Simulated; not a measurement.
Geometry relaxation of HF

HF, computed with RKS PBE0-D4/def2-TZVP.

Figures and captions count atoms from 1; the log counts them from 0 in places.

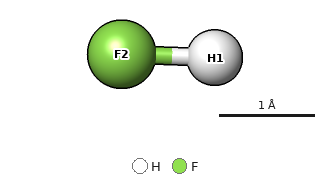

**Figure 1.** The structure as given in the input (ball-and-stick view, seen at a tilt; atoms are numbered from 1 in the order of the input).

### The input
```yaml
crystal:
  periodic: [false, false, false]
  atoms:
    - {symbol: H, position_ang: [0.788257, -0.457366, 0.878954]}
    - {symbol: F, position_ang: [1.102600, 0.466426, 0.764078]}
basis:
  gaussian: {orbitals: def2-TZVP}
hamiltonian: {xc: pbe0, dispersion: d4}
relax: {f_tol: 0.005, max_steps: 200}
```

Command:
```bash
dft run in.yaml --threads 4 --pin off --events-out ev --progress --plain --max-ram 9574MiB
```

### Output
```
Functional definition: PBE0
  name "PBE0"
  cite "Adamo & Barone, J. Chem. Phys. 110, 6158 (1999) doi:10.1063/1.478522"
  cite "Perdew, Burke & Ernzerhof, Phys. Rev. Lett. 77, 3865 (1996) doi:10.1103/PhysRevLett.77.3865"
  parent pbe
  parameter a = 0.25
  parameter kappa = 0.804
  parameter beta = 0.06672455060314922
  exchange = (1 - a)*pbe_x(kappa = kappa, mu = beta*pi^2/3) + a*exact_x
  correlation = pbe_c(beta = beta)
200 factors; their error is unknown
mean field evaluation 1: about -2730.2945 eV, gradient 3.1e1 eV
mean field evaluation 2: about -2728.7509 eV, gradient 4.7e1 eV
mean field evaluation 4: about -2731.6868 eV, gradient 1.6e-1 eV
mean field evaluation 8: about -2731.6993 eV, gradient 1.5e-3 eV
mean field -2731.69934125 eV, -100.3880991785 hartree, gradient 7.0e-6 eV, S^2 0.000000; 0 other end points of the search recorded, 0 dependent functions left out
the calculation of the forces begins
reference -2731.69935045 eV, -100.3880995167 hartree; 5, 5 occupied and 32, 32 virtual orbitals, 200 factors
relax step   1: F+E_penalty+E_count = -2731.70087500 eV  Δ(F+E_penalty+E_count) = +0.000e0 eV  max|allowed force component| = 2.859e0 eV/Å  Δτ_max = 0.0000 Å  (21 SCF iters, accepted)
these checks for a lower state are left out or cut short: starts, cluster_reference, orbital_swaps, neighbouring_geometries, increment
200 factors; their error is unknown
mean field evaluation 16: about -2731.7951 eV, gradient 1.8e-1 eV
mean field -2731.79512962 eV, -100.3916193365 hartree, gradient 2.5e-5 eV, S^2 0.000000; 0 other end points of the search recorded, 0 dependent functions left out
the calculation of the forces begins
reference -2731.79513828 eV, -100.3916196546 hartree; 5, 5 occupied and 32, 32 virtual orbitals, 200 factors
relax step   2: F+E_penalty+E_count = -2731.79664782 eV  Δ(F+E_penalty+E_count) = -9.577e-2 eV  max|allowed force component| = 8.098e-1 eV/Å  Δτ_max = 0.0238 Å  (24 SCF iters, accepted)
these checks for a lower state are left out or cut short: starts, cluster_reference, orbital_swaps, neighbouring_geometries, increment
200 factors; their error is unknown
mean field -2731.80148697 eV, -100.3918529644 hartree, gradient 2.5e-5 eV, S^2 0.000000; 0 other end points of the search recorded, 0 dependent functions left out
the calculation of the forces begins
reference -2731.80149536 eV, -100.3918532730 hartree; 5, 5 occupied and 32, 32 virtual orbitals, 200 factors
relax step   3: F+E_penalty+E_count = -2731.80299939 eV  Δ(F+E_penalty+E_count) = -6.352e-3 eV  max|allowed force component| = 1.525e-1 eV/Å  Δτ_max = 0.0088 Å  (25 SCF iters, accepted)
these checks for a lower state are left out or cut short: starts, cluster_reference, orbital_swaps, neighbouring_geometries, increment
200 factors; their error is unknown
mean field evaluation 32: about -2731.8016 eV, gradient 1.9e-1 eV
mean field -2731.80158824 eV, -100.3918566863 hartree, gradient 2.5e-5 eV, S^2 0.000000; 0 other end points of the search recorded, 0 dependent functions left out
the calculation of the forces begins
reference -2731.80159671 eV, -100.3918569974 hartree; 5, 5 occupied and 32, 32 virtual orbitals, 200 factors
relax step   4: F+E_penalty+E_count = -2731.80310216 eV  Δ(F+E_penalty+E_count) = -1.028e-4 eV  max|allowed force component| = 1.087e-1 eV/Å  Δτ_max = 0.0023 Å  (25 SCF iters, accepted)
these checks for a lower state are left out or cut short: starts, cluster_reference, orbital_swaps, neighbouring_geometries, increment
200 factors; their error is unknown
mean field -2731.80169996 eV, -100.3918607919 hartree, gradient 2.5e-5 eV, S^2 0.000000; 0 other end points of the search recorded, 0 dependent functions left out
the calculation of the forces begins
reference -2731.80170840 eV, -100.3918611020 hartree; 5, 5 occupied and 32, 32 virtual orbitals, 200 factors
relax step   5: F+E_penalty+E_count = -2731.80321326 eV  Δ(F+E_penalty+E_count) = -1.111e-4 eV  max|allowed force component| = 4.397e-4 eV/Å  Δτ_max = 0.0010 Å  (25 SCF iters, accepted)
200 factors; their error is unknown
mean field evaluation 64: about -2731.8017 eV, gradient 6.9e-6 eV
```

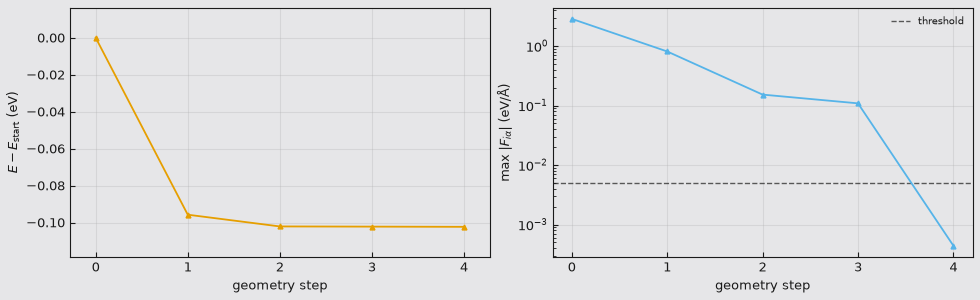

**Figure 2.** Progress of the relaxation, step by step (the first geometry is step 0 here and step 1 in the log).

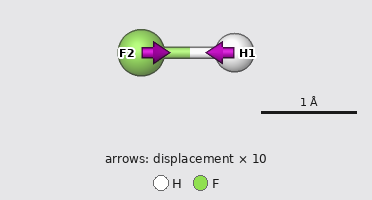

**Figure 3.** The starting structure with the displacements as pink arrows, magnified 10 times (ball-and-stick view, seen at a tilt). The two geometries are laid on each other by the best rigid fit. Over 4 geometry steps the energy falls by 0.102 eV. Largest force component: 2.9 eV/Å at the start, 0.00044 eV/Å at the end. The largest moves after the best rigid fit, 0.031 Å, are those of H1 and F2. By element the largest moves are H 0.031 Å, F 0.031 Å. Among the contacts that change: H1–F2 0.983 → 0.920 Å. (Atoms are counted from 1 in the order of the input.)

```
mean field -2731.80169996 eV, -100.3918607919 hartree, gradient 2.5e-5 eV, S^2 0.000000; 1 other end points of the search recorded, 0 dependent functions left out
the calculation of the forces begins
reference -2731.80170840 eV, -100.3918611020 hartree; 5, 5 occupied and 32, 32 virtual orbitals, 200 factors
Total energy: -2731.80322170 eV, -100.3919167146 hartree
Atom 0 at     0.798253    -0.427991     0.875301 Å, force     0.000150     0.000440    -0.000055 eV/Å
Atom 1 at     1.092604     0.437051     0.767731 Å, force    -0.000150    -0.000440     0.000055 eV/Å
Dipole moment:    -0.128235    -0.376858     0.046863 e Å
```

### Trajectory as extended XYZ (Å, eV, eV/Å), 5 frames, from step=1 to step=5
```
2
Properties=species:S:1:pos:R:3:forces:R:3 step=1 energy=-2731.70087
H     0.7883   -0.4574    0.8790    0.9728   2.8590  -0.3555
F     1.1026    0.4664    0.7641   -0.9728  -2.8590   0.3555
2
Properties=species:S:1:pos:R:3:forces:R:3 step=2 energy=-2731.79665
H     0.7959   -0.4350    0.8762    0.2755   0.8098  -0.1007
F     1.0950    0.4441    0.7669   -0.2755  -0.8098   0.1007
2
Properties=species:S:1:pos:R:3:forces:R:3 step=3 energy=-2731.80300
H     0.7987   -0.4267    0.8751   -0.0519  -0.1525   0.0190
F     1.0922    0.4358    0.7679    0.0519   0.1525  -0.0190
2
Properties=species:S:1:pos:R:3:forces:R:3 step=4 energy=-2731.80310
H     0.7979   -0.4289    0.8754    0.0370   0.1087  -0.0135
F     1.0929    0.4379    0.7676   -0.0370  -0.1087   0.0135
2
Properties=species:S:1:pos:R:3:forces:R:3 step=5 energy=-2731.80321
H     0.7983   -0.4280    0.8753    0.0001   0.0004  -0.0001
F     1.0926    0.4371    0.7677   -0.0001  -0.0004   0.0001
```

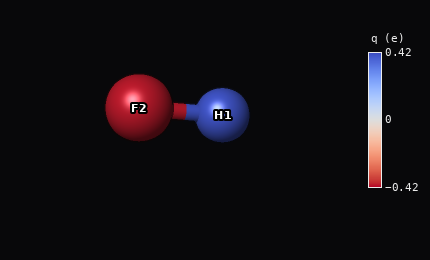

**Figure 4.** Mulliken charges, as the colour of each atom (ball-and-stick view, seen at a tilt; atoms are numbered from 1 in the order of the input). By element: H +0.40 and F −0.40 e.

### Results in brief

| quantity | value |
| --- | --- |
| outcome | converged |
| total energy | −2731.8032 eV |
| mean-field energy | −2731.8017 eV |
| dispersion energy | −0.0015 eV |
| SCF solution under orbital rotations | stable |
| largest force (length of the vector) at the end | under 0.001 eV/Å |
| dipole moment | 1.93 D |
| hardware | 4 threads of Arm Neoverse V2, 23 GiB of memory available, shared host |
| wall time | 0.6 s (CPU time 1.5 s) |
| peak memory | 0.49 GiB |
